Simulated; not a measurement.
## CrB2: which magnetic order is lowest

A self-consistent run ends on one state, which hangs on the start. Several orders of CrB2 are therefore started and their energies compared.

Method: PBE; plane-wave spin-polarised DFT, collinear, PAW, self-consistent single point; PAW set soft_1.

## 1. Set-up

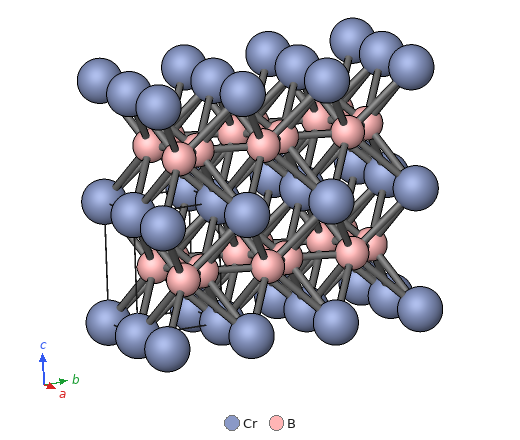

Start, viewed slightly off an axis; chromium light blue, boron pink. 2×3×2 cells are drawn. Some periodic images of atoms are drawn too.

## 2. Start 1: ferro +

A self-consistent run from these starting moments shows which magnetic state they lead to.

All moments start parallel, the simplest order.

The input, input.yaml:

```yaml
crystal:
  lattice:
    - [2.97, 0.0, 0.0]
    - [-1.485, 2.5720954492, 0.0]
    - [0.0, 0.0, 3.07]
  atoms:
    - { symbol: Cr, position: [0.0, 0.0, 0.0], spin: 2.5 }
    - { symbol: B, position: [0.3333333333, 0.6666666667, 0.5] }
    - { symbol: B, position: [0.6666666667, 0.3333333333, 0.5] }
magnetization:
  spin_polarized: true
kpoints:
  mp_grid: { grid: [12, 12, 12] }
hamiltonian:
  xc: pbe
  pseudopotentials: { kind: paw, paw: { folder: soft_1 } }
scf:
  occupations: { method: fermi_dirac, width: 0.05 }
  lower_state_search: "off"
checkpoint:
  write: ground.run
  compress: false
  write_wavefunctions: false
  write_every: 100000
```

Run with:

```
dft run input.yaml --threads 4 --pin off --max-ram 8192MiB --backend cpu --events-out ev --progress --plain --runs-dir out
```

Numbers of over 12 decimals in the logs are rounded to 6 here.

The log of the run:

```text
Engine: dft, x86_64-unknown-linux-gnu
Pseudopotentials: kind: paw
Pseudopotential: Cr, paw, valence charge 14, recommended cutoff 420 eV (normal), soft_1/Cr.paw
Pseudopotential: B, paw, valence charge 3, recommended cutoff 420 eV (normal), soft_1/B.paw
Functional definition: PBE
  parameter kappa = 0.804
  parameter beta = 0.066725
  exchange = pbe_x(kappa = kappa, mu = beta*pi^2/3)
  correlation = pbe_c(beta = beta)
Crystal: 3 atoms, lattice volume = 23.452 Å³
Basis set: ecut = 420 eV, 443 PW (Γ)
Bands: 16, of which v1, the nominal top of the filled ones, is band 10 counted from 1 (9 counted from 0)
Symmetry: 24 space group operations
Space group: P6/mmm (ITA 191), of the structure as read, at distance tolerance 2.9e-5 Å
Magnetic group: BNS 191.233 (UNI 1463), of the structure as read, at distance tolerance 2.9e-5 Å
k-points: 133 of 1728
Non-local potential: Cr, projectors of the file, l = 0: 3, l = 1: 2, l = 2: 3, l = 3: 1
Non-local potential: B, projectors of the file, l = 0: 2, l = 1: 2, l = 2: 1
PAW form: soft (Blöchl's): semilocal exchange-correlation on the pseudo side does not see the compensation charge
PAW one-centre angular grid: Cr, 590 points (default); XC on 64 Gauss nodes
PAW one-centre angular grid: B, 110 points (default); XC on 64 Gauss nodes
Initial density: superposition of atomic densities (chi_scale 0.1, normalization cell)
Starting moments: Σ|m| = 2.5 μB on 1 of 3 sites
Initial wavefunctions: pseudopotential atomic-orbital guess
Functional: x = pbe(κ = 0.804, μ = 0.219515), c = pbe(β = 0.066725)
SCF iter   1: F=—  HF=-3696.352017 eV  |F-HF|=—  |Δ(HF+E_count)|=         —  Δρ=2.75e-1 (↑2.75e-1 ↓8.34e-2)  dr2=3.43e1  dr2_m=2.99e0  M=0.949 μB ∫|m|=1.015 μB  β_m=0.30  ethr=3.10e-3  ⟨swp⟩=4.1  Hψ=18336  notcnv=0
preconditioner: auto → none  [metal: Δε(μ)=0.003 eV  Ē_g=11.424 eV  σ=0.050 eV  W_gap=0.01  n_scr=8 (ndim 8)  ℏωp=26.6 eV  f_vac=0.000  D(μ)=1.59/eV (n_scr^D=20)  sad-step TF]
SCF iter   2: F=—  HF=-3691.201680 eV  |F-HF|=—  |Δ(HF+E_count)|=    5.15e0  Δρ=6.91e-2 (↑6.91e-2 ↓4.30e-2)  dr2=3.12e0  dr2_m=2.81e-1  M=1.552 μB ∫|m|=1.615 μB  β_m=0.30  ethr=3.10e-3  ⟨swp⟩=3.0  Hψ=11678  notcnv=0  defer=165
SCF iter   3: F=—  HF=-3690.599739 eV  |F-HF|=—  |Δ(HF+E_count)|=   6.02e-1  Δρ=3.39e-2 (↑1.84e-2 ↓3.39e-2)  dr2=1.68e-1  dr2_m=7.40e-2  M=1.596 μB ∫|m|=1.733 μB  β_m=1.00  ethr=3.10e-3  ⟨swp⟩=2.1  Hψ=7733  notcnv=0  defer=166
SCF iter   4: F=—  HF=-3690.566832 eV  |F-HF|=—  |Δ(HF+E_count)|=   3.29e-2  Δρ=9.72e-3 (↑9.72e-3 ↓4.89e-3)  dr2=2.46e-2  dr2_m=6.42e-3  M=1.528 μB ∫|m|=1.685 μB  β_m=0.30  ethr=8.39e-4  ⟨swp⟩=2.2  Hψ=9301  notcnv=0  defer=174
SCF iter   5: F=—  HF=-3690.579055 eV  |F-HF|=—  |Δ(HF+E_count)|=   1.22e-2  Δρ=7.50e-3 (↑3.36e-3 ↓7.50e-3)  dr2=1.62e-2  dr2_m=3.10e-3  M=1.521 μB ∫|m|=1.685 μB  β_m=0.30  ethr=1.23e-4  ⟨swp⟩=2.5  Hψ=7158  notcnv=0  defer=175
Mixer restart at iter 5: flushing history
spin-set hold released at iteration 5 (site moments contracting): the magnetisation degrees of freedom join the quasi-Newton model from the next iteration; the mixer history was flushed
SCF iter   6: F=—  HF=-3690.585483 eV  |F-HF|=—  |Δ(HF+E_count)|=   6.43e-3  Δρ=7.94e-3 (↑7.94e-3 ↓3.57e-3)  dr2=7.53e-3  dr2_m=6.60e-3  M=1.494 μB ∫|m|=1.643 μB  β_m=0.38  ethr=8.12e-5  ⟨swp⟩=2.6  Hψ=7445  notcnv=0  defer=177
SCF iter   7: F=—  HF=-3690.592003 eV  |F-HF|=—  |Δ(HF+E_count)|=   6.52e-3  Δρ=7.54e-3 (↑2.10e-3 ↓7.54e-3)  dr2=1.61e-2  dr2_m=3.11e-3  M=1.483 μB ∫|m|=1.635 μB  β_m=0.12  ethr=3.77e-5  ⟨swp⟩=2.4  Hψ=8517  notcnv=0  defer=178
SCF iter   8: F=—  HF=-3690.592752 eV  |F-HF|=—  |Δ(HF+E_count)|=   7.50e-4  Δρ=4.82e-3 (↑4.58e-3 ↓4.82e-3)  dr2=1.11e-4  dr2_m=4.69e-3  M=1.459 μB ∫|m|=1.600 μB  β_m=0.15  ethr=3.77e-5  ⟨swp⟩=2.4  Hψ=6938  notcnv=0  defer=178
SCF iter   9: F=—  HF=-3690.595879 eV  |F-HF|=—  |Δ(HF+E_count)|=   3.13e-3  Δρ=4.21e-3 (↑3.98e-3 ↓4.21e-3)  dr2=7.13e-5  dr2_m=3.58e-3  M=1.425 μB ∫|m|=1.557 μB  β_m=0.34  ethr=5.54e-7  ⟨swp⟩=2.0  Hψ=7196  notcnv=0  defer=177
SCF iter  10: F=—  HF=-3690.599948 eV  |F-HF|=—  |Δ(HF+E_count)|=   4.07e-3  Δρ=1.62e-3 (↑1.36e-3 ↓1.62e-3)  dr2=2.74e-5  dr2_m=4.73e-4  M=1.317 μB ∫|m|=1.418 μB  β_m=0.46  ethr=3.56e-7  ⟨swp⟩=2.5  Hψ=7998  notcnv=0  defer=177
SCF iter  11: F=—  HF=-3690.600518 eV  |F-HF|=—  |Δ(HF+E_count)|=   5.70e-4  Δρ=5.25e-4 (↑4.79e-4 ↓5.25e-4)  dr2=6.59e-6  dr2_m=5.14e-5  M=1.255 μB ∫|m|=1.342 μB  β_m=0.73  ethr=1.37e-7  ⟨swp⟩=2.3  Hψ=7250  notcnv=0  defer=178
SCF iter  12: F=—  HF=-3690.600617 eV  |F-HF|=—  |Δ(HF+E_count)|=   9.96e-5  Δρ=2.04e-4 (↑1.92e-4 ↓2.04e-4)  dr2=3.67e-6  dr2_m=7.07e-6  M=1.220 μB ∫|m|=1.299 μB  β_m=0.85  ethr=3.30e-8  ⟨swp⟩=2.5  Hψ=7248  notcnv=0  defer=179
SCF iter  13: F=—  HF=-3690.600627 eV  |F-HF|=—  |Δ(HF+E_count)|=   1.00e-5  Δρ=9.54e-5 (↑9.54e-5 ↓8.75e-5)  dr2=1.48e-6  dr2_m=1.08e-6  M=1.224 μB ∫|m|=1.305 μB  β_m=0.76  ethr=1.84e-8  ⟨swp⟩=2.0  Hψ=6819  notcnv=0  defer=179
SCF iter  14: F=—  HF=-3690.600627 eV  |F-HF|=—  |Δ(HF+E_count)|=   3.23e-7  Δρ=3.47e-5 (↑3.47e-5 ↓1.07e-5)  dr2=1.64e-7  dr2_m=9.88e-8  M=1.225 μB ∫|m|=1.307 μB  β_m=0.81  ethr=7.38e-9  ⟨swp⟩=2.1  Hψ=6420  notcnv=0  defer=179
SCF iter  15: F=-3690.600628 eV  HF=-3690.600628 eV  |F-HF|=2.01e-10  |Δ(HF+E_count)|=   1.26e-7  Δρ=3.21e-6 (↑2.34e-6 ↓3.21e-6)  dr2=5.66e-10  dr2_m=1.48e-9  M=1.226 μB ∫|m|=1.308 μB  ethr=5.00e-10  ⟨swp⟩=2.3  Hψ=8103  notcnv=0
SCF 1 converged in 15 iterations: F = -3690.600628 eV  dr2 = 5.66e-10
  greatest PAW one-centre occupation: 1.000 electrons in one spin orbital (limit 2), on the Cr atom at site 0 (counted from 0), in its partial waves of l = 0
SCF converged after 15 iterations
Magnetization: 1.2263 μB (10.6131 up, 9.3869 down)
Absolute magnetization: 1.3082 μB (∫|ρ↑−ρ↓|, with the PAW one-centre terms)
Spin contamination: 0.0163 ħ² per cell (⟨S²⟩ above its minimum at these occupations)
Per-site moments (μB) at R_I (Å): [(1.156733, 0.949335), (-0.011424, 0.707326), (-0.011424, 0.707326)]
Free energy (F): -3690.600628 eV
Harris-Foulkes:  -3690.600628 eV  (|F-HF|=2.01e-10)
Internal energy: -3690.583146 eV  (E = F + TS)
E sigma→0 (E₀):  -3690.591887 eV
Entropy (-TS):   -0.017481 eV (-5.827 meV/atom)
Fermi energy:    16.454218 eV
--- Per-component energies (eV) ---
  E_band       = -139.125293
  E_kinetic    = 405.512073
  E_local      = -1380.677781  (includes V_loc(G=0)·N_el)
  E_nonlocal   = 58.847288
  E_hartree    = 640.335098
  E_xc         = -182.952805
  E_vxc        = -226.655563  (∫ρ·V_xc dr)
  E_paw        = -1376.294248  (= ΣΔE_a)
  E_vpaw       = -276.823375  (= ΣTr[D̂ρ^β])
  E_aug_tail   = 0.000960  (compensation charges beyond the density's cutoff)
  E_ewald      = -1855.353730
  E_smearing   = -0.017481  (= −TS)
  E_closure    = 0.000000  (closes the sum)
  Σ components = -3690.600628   (vs F -3690.600628, Δ=0.00e0)
```

It took 2.5 s on 4 threads of Intel Xeon Platinum 8488C (Sapphire Rapids), shared host; peak memory 0.39 GiB; 6.3 s of CPU time.

Reading the cycles: dr2 is the Hartree energy of the density residual (eV), the measure of convergence; HF is the Harris–Foulkes estimate of the energy, which meets the free energy F at convergence.

Site moment by atom:

```
atom  site moment (μB)
 Cr1              1.16
  B2             -0.01
  B3             -0.01
```

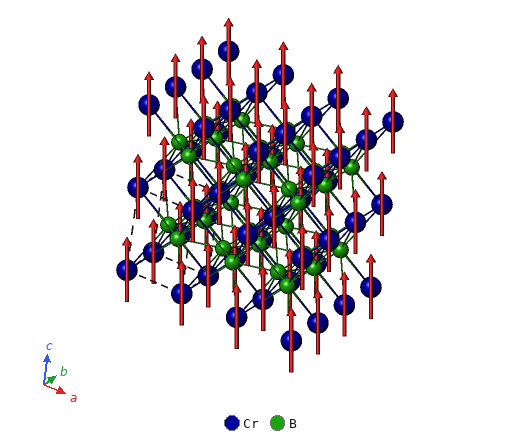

Site moment as arrows, the longest 1.16 μB. Up and down stand for the sign. Arrows give size and sign along the axis of quantisation, drawn up and down the page. 3×3×2 cells are drawn. Some periodic images of atoms are drawn too.

The run ends ferromagnetic, with moments up to 1.16 μB.

## 3. Run 2 (antiferro q=(0,1/2,0) +−)

Wavevectors q are in fractions of the reciprocal vectors of the first cell as typed.

Opposed moments come next; the k mesh has the same density, so that energies compare.

The cell is doubled to 6 atoms to hold this order.

input.yaml, the sections that differ from step 2:

```yaml
crystal:
  lattice:
    - [2.97, 0.0, 0.0]
    - [-2.97, 5.1441908984, 0.0]
    - [0.0, 0.0, 3.07]
  atoms:
    - { symbol: Cr, position: [0.0, 0.0, 0.0], spin: 2.5 }
    - { symbol: Cr, position: [0.0, 0.5, 0.0], spin: -2.5 }
    - { symbol: B, position: [0.3333333333, 0.3333333334, 0.5] }
    - { symbol: B, position: [0.3333333333, 0.8333333333, 0.5] }
    - { symbol: B, position: [0.6666666667, 0.1666666666, 0.5] }
    - { symbol: B, position: [0.6666666667, 0.6666666666, 0.5] }
kpoints:
  mp_grid: { grid: [12, 6, 12] }
# magnetization, hamiltonian, scf, checkpoint: as in step 2
```

The log of the run:

```text
[...]
Crystal: 6 atoms, lattice volume = 46.904 Å³
Basis set: ecut = 420 eV, 895 PW (Γ)
Bands: 29, of which v1, the nominal top of the filled ones, is band 20 counted from 1 (19 counted from 0)
Symmetry: 8 space group operations
[...]
k-points: 175 of 864
[...]
Starting moments: Σ|m| = 5 μB on 2 of 6 sites
Starting magnetic order: antiferromagnet; a translation exchanges its spin sublattices: spin-degenerate at every k-point
[...]
WARN: the translation (0, 0.5, 0) carries every atom to within crystal.symmetry.tolerance of an atom of its element with the starting moment reversed, but both spin channels are solved: site 2 translated lies 7.07e-11 (fractional; 2.57e-10 Å) from site 3 (counted from 0 in this solve's list of atoms, which can differ from the deck's where the deck declares a space group, asks for a supercell or sets defects), and one [...]
SCF iter   1: F=—  HF=-7392.796402 eV  |F-HF|=—  |Δ(HF+E_count)|=         —  Δρ=2.00e-1 (↑2.00e-1 ↓2.00e-1)  dr2=6.84e1  dr2_m=5.52e0  M=-0.000 μB ∫|m|=2.209 μB  β_m=0.30  ethr=3.10e-3  ⟨swp⟩=5.9  Hψ=39617  notcnv=0  defer=55
[...]
spin=Collinear: Kerker preconditioning applied to the charge; magnetization (m = ρ↑ − ρ↓) channel mixes plain (no charge-response kernel on spin).
SCF iter   2: F=—  HF=-7382.505169 eV  |F-HF|=—  |Δ(HF+E_count)|=    1.03e1  Δρ=5.80e-2 (↑5.80e-2 ↓5.80e-2)  dr2=6.40e0  dr2_m=5.72e-1  M=-0.000 μB ∫|m|=3.369 μB  β_m=0.30  ethr=3.10e-3  ⟨swp⟩=3.9  Hψ=26771  notcnv=0  defer=558
[...]
SCF iter  16: F=-7381.289052 eV  HF=-7381.289052 eV  |F-HF|=7.73e-8  |Δ(HF+E_count)|=   5.38e-9  Δρ=6.35e-6 (↑6.35e-6 ↓5.36e-6)  dr2=7.95e-8  dr2_m=2.57e-9  M=-0.000 μB ∫|m|=2.887 μB  ethr=5.10e-11  ⟨swp⟩=1.0  Hψ=27163  notcnv=0
SCF 1 converged in 16 iterations: F = -7381.289052 eV  dr2 = 7.95e-8
[...]
SCF converged after 16 iterations
an eigenvalue changed by more than its tolerance at an iteration that met the thresholds in force, so the SCF went on 1 time: the last check found none over its tolerance
Magnetization: -0.0000 μB (20.0000 up, 20.0000 down)
Absolute magnetization: 2.8873 μB (∫|ρ↑−ρ↓|, with the PAW one-centre terms)
[...]
Per-site moments (μB) at R_I (Å): [(1.243438, 0.949335), (-1.243446, 0.949335), (0.00663748, 0.707326), (-0.00663991, 0.707326), (-0.00663991, 0.707326), (0.00663748, 0.707326)]
Free energy (F): -7381.289052 eV
[...]
Internal energy: -7381.262587 eV  (E = F + TS)
E sigma→0 (E₀):  -7381.275819 eV
Entropy (-TS):   -0.026464 eV (-4.411 meV/atom)
Fermi energy:    16.519876 eV
[...]
```

Wall time 8.5 s (4 threads); peak memory 0.64 GiB; 30 s of CPU time.

Site moment by atom:

```
atom  site moment (μB)
 Cr1              1.24
 Cr2             -1.24
  B3              0.01
  B4             -0.01
  B5             -0.01
  B6              0.01
```

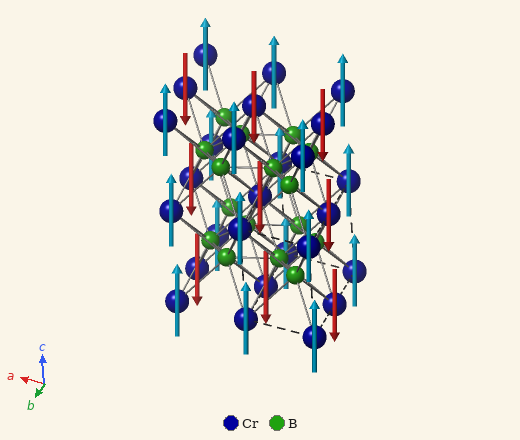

Site moment as arrows, the longest 1.24 μB. Up and down stand for the sign. Arrows give size and sign along the axis of quantisation, drawn up and down the page. The two directions have two colours. 2×1×2 cells are drawn. Some periodic images of atoms are drawn too.

The run ends antiferromagnetic, with moments up to 1.24 μB, 14.6 meV an atom below the first run in free energy.

## 4. Start 3: antiferro q=(0,0,1/2) +−

A self-consistent run from these starting moments shows which magnetic state they lead to.

The cell is doubled to 6 atoms to hold this order.

This run holds the same structure in another cell (b 5.940 → 2.970 Å, c 3.070 → 6.140 Å).

input.yaml, the sections that differ from step 3:

```yaml
crystal:
  lattice:
    - [2.97, 0.0, 0.0]
    - [-1.485, 2.5720954492, 0.0]
    - [0.0, 0.0, 6.14]
  atoms:
    - { symbol: Cr, position: [0.0, 0.0, 0.0], spin: 2.5 }
    - { symbol: Cr, position: [0.0, 0.0, 0.5], spin: -2.5 }
    - { symbol: B, position: [0.3333333333, 0.6666666667, 0.25] }
    - { symbol: B, position: [0.3333333333, 0.6666666667, 0.75] }
    - { symbol: B, position: [0.6666666667, 0.3333333333, 0.25] }
    - { symbol: B, position: [0.6666666667, 0.3333333333, 0.75] }
kpoints:
  mp_grid: { grid: [12, 12, 6] }
# magnetization, hamiltonian, scf, checkpoint: as in step 3
```

The log of the run:

```text
[...]
Crystal: 6 atoms, lattice volume = 46.904 Å³
Basis set: ecut = 420 eV, 909 PW (Γ)
Bands: 29, of which v1, the nominal top of the filled ones, is band 20 counted from 1 (19 counted from 0)
[... 1 set-up line as in the run before ...]
[...]
k-points: 76 of 864
[...]
Starting moments: Σ|m| = 5 μB on 2 of 6 sites
[...]
Per-site moments (μB) at R_I (Å): [(1.359578, 0.949335), (-1.359520, 0.949335), (-3.649082839698976e-7, 0.707326), (-3.649082838893137e-7, 0.707326), (-3.6490828397653997e-7, 0.707326), (-3.6490828396216486e-7, 0.707326)]
Free energy (F): -7381.146446 eV
[...]
Internal energy: -7381.094827 eV  (E = F + TS)
E sigma→0 (E₀):  -7381.120637 eV
Entropy (-TS):   -0.051619 eV (-8.603 meV/atom)
Fermi energy:    16.452550 eV
[...]
[key lines of the parts left out:]
SCF converged after 21 iterations
Magnetization: 0.0001 μB (20.0000 up, 20.0000 down)
```

Elapsed: 3.5 s, on 4 threads; peak memory 0.49 GiB.

Site moment by atom:

```
atom  site moment (μB)
 Cr1              1.36
 Cr2             -1.36
  B3              0.00
  B4              0.00
  B5              0.00
  B6              0.00
```

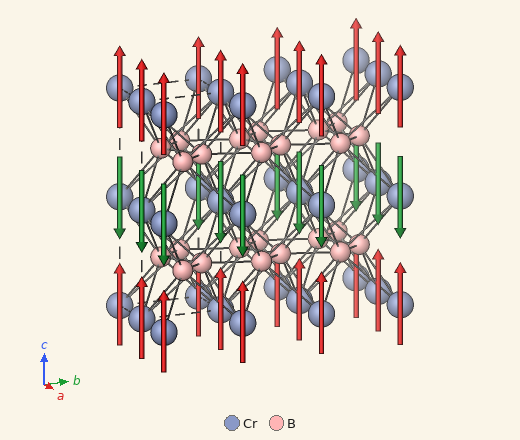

Site moment as arrows, the longest 1.36 μB. Up and down stand for the sign. Arrows give size and sign along the axis of quantisation, drawn up and down the page. The two directions have two colours. 2×3×1 cells are drawn. Some periodic images of atoms are drawn too.

The run ends antiferromagnetic, with moments up to 1.36 μB, 9.13 meV an atom above the first run in free energy.

## 5. Order 4, typed as antiferro q=(0,1/2,1/2) +−

This order needs a doubled cell of 6 atoms.

This run holds the same structure in another cell (b 2.970 → 5.940 Å, c 6.140 → 4.272 Å, α 90.0 → 45.9°, β 90.0 → 110.3°).

input.yaml, the sections that differ from step 4:

```yaml
crystal:
  lattice:
    - [2.97, 0.0, 0.0]
    - [-2.97, 5.1441908984, 0.0]
    - [-1.485, 2.5720954492, 3.07]
  atoms:
    - { symbol: Cr, position: [0.0, 0.0, 0.0], spin: 2.5 }
    - { symbol: Cr, position: [0.0, 0.5, 0.0], spin: -2.5 }
    - { symbol: B, position: [0.3333333333, 0.0833333333, 0.5] }
    - { symbol: B, position: [0.3333333333, 0.5833333333, 0.5] }
    - { symbol: B, position: [0.6666666667, 0.9166666666, 0.5] }
    - { symbol: B, position: [0.6666666667, 0.4166666666, 0.5] }
kpoints:
  mp_grid: { grid: [12, 6, 12] }
# magnetization, hamiltonian, scf, checkpoint: as in step 4
```

The log of the run:

```text
[...]
Crystal: 6 atoms, lattice volume = 46.904 Å³
Basis set: ecut = 420 eV, 907 PW (Γ)
Bands: 29, of which v1, the nominal top of the filled ones, is band 20 counted from 1 (19 counted from 0)
[... 1 set-up line as in the run before ...]
[...]
k-points: 154 of 864
[...]
Starting moments: Σ|m| = 5 μB on 2 of 6 sites
[...]
Per-site moments (μB) at R_I (Å): [(1.366924, 0.949335), (-1.366924, 0.949335), (5.336901958354911e-17, 0.707326), (-3.0407571040040655e-17, 0.707326), (8.449440701848496e-17, 0.707326), (-8.985003752529618e-17, 0.707326)]
Free energy (F): -7381.186674 eV
[...]
Internal energy: -7381.158301 eV  (E = F + TS)
E sigma→0 (E₀):  -7381.172487 eV
Entropy (-TS):   -0.028373 eV (-4.729 meV/atom)
Fermi energy:    16.585910 eV
[...]
[key lines of the parts left out:]
SCF converged after 13 iterations
Magnetization: 0.0000 μB (20.0000 up, 20.0000 down)
```

The job ended after 2.9 s (4 threads; peak memory 0.54 GiB; 11 s of CPU time).

The run ends antiferromagnetic, with moments up to 1.37 μB, 2.43 meV an atom above the first run in free energy.

## 6. Energies of the orders

Lowest of the starts tried; no proof of the ground state. Ranking, by row:

```
               typed order        final state  order kept  energy over the lowest (meV an atom)  energy (meV a magnetic atom)  largest moment (μB)  net moment (μB a cell)  atoms
  antiferro q=(0,1/2,0) +-  antiferromagnetic         yes                                     0                             0                1.243                       0      6
                   ferro +      ferromagnetic         yes                                 14.63                          43.9                1.157                   1.226      3
antiferro q=(0,1/2,1/2) +-  antiferromagnetic         yes                                 17.06                         51.19                1.367                       0      6
  antiferro q=(0,0,1/2) +-  antiferromagnetic         yes                                 23.77                          71.3                 1.36                       0      6
```

## 7. Check by the couplings

Couplings from a run on the lowest state (constrained moments), the nearest shells, then any above a tenth of the largest J:

```
 pair  distance (Å)  mean J (meV)  range within the shell (meV)
Cr–Cr          2.97         0.780                           6.8
Cr–Cr          3.07          7.21                             0
Cr–Cr          4.27         -2.75                           2.5
Cr–Cr          5.14         -1.65                           1.7
Cr–Cr          5.94        -0.608                           2.0
Cr–Cr          5.99         0.959                          0.17
Cr–Cr          6.14         0.280                             0
Cr–Cr          6.69        0.0535                          0.19
```

With E = −Σ J e·e over ordered pairs, summed pair by pair out to 10.29 Å, the orders cost (meV a magnetic atom):

```
               typed order  self-consistent  from the couplings
  antiferro q=(0,1/2,0) +-              0.0                 0.0
                   ferro +             43.9                44.3
antiferro q=(0,1/2,1/2) +-             51.2                19.5
  antiferro q=(0,0,1/2) +-             71.3                39.5
```

## 8. What came out

- lowest state found: antiferromagnetic (typed antiferro q=(0,1/2,0) +−)
- largest site moment in that state: 1.24 μB
- net moment a cell in that state: 0 μB
- next state: ferromagnetic, 43.9 meV a magnetic atom higher

**Reading.** Of the runs that finished, the antiferromagnetic state from the start «antiferro q=(0,1/2,0) +−» lies lowest, with moments up to 1.24 μB, 44 meV a magnetic atom below the next, a ferromagnetic state. A coupling run on the lowest state with moments reads a negative rotation (-16 meV a cell at q = (0.29, -0.29, 0.00) of its cell, a point of a coarse mesh), so another order, collinear or not, may lie lower; for orders in the ranking the self-consistent energies outweigh this reading. The couplings rank the orders otherwise than the self-consistent runs; why was not tested.

To bear in mind: Only free energies at a smearing of 0.05 eV are compared; with states at the Fermi level the differences shift at zero width. Only 4 distinct collinear end states were compared; further patterns, canted and longer-period orders are not in the ranking. The cell is a database entry; whether it is the phase that this substance takes at low temperature was not checked, so the results belong to this structure alone. The program's own search for lower states was off in the run that this rests on.

[Logs and program files are shortened in this print: banners, set-up blocks, solver, clock and traceback lines can be left out without a mark of their own.]

[Logs are printed without paths, hosts, clocks, repeated set-up lines and the standing remarks that a program may print on its own settings, such as how far it seeks lower states.]

[Hosts, paths, dates, database ids (printed as entryN), source tags and the programs' standing remarks are cut or masked in the printed files.]

[Where a cell is said to come from a database of computed structures, the database is the Materials Project.]
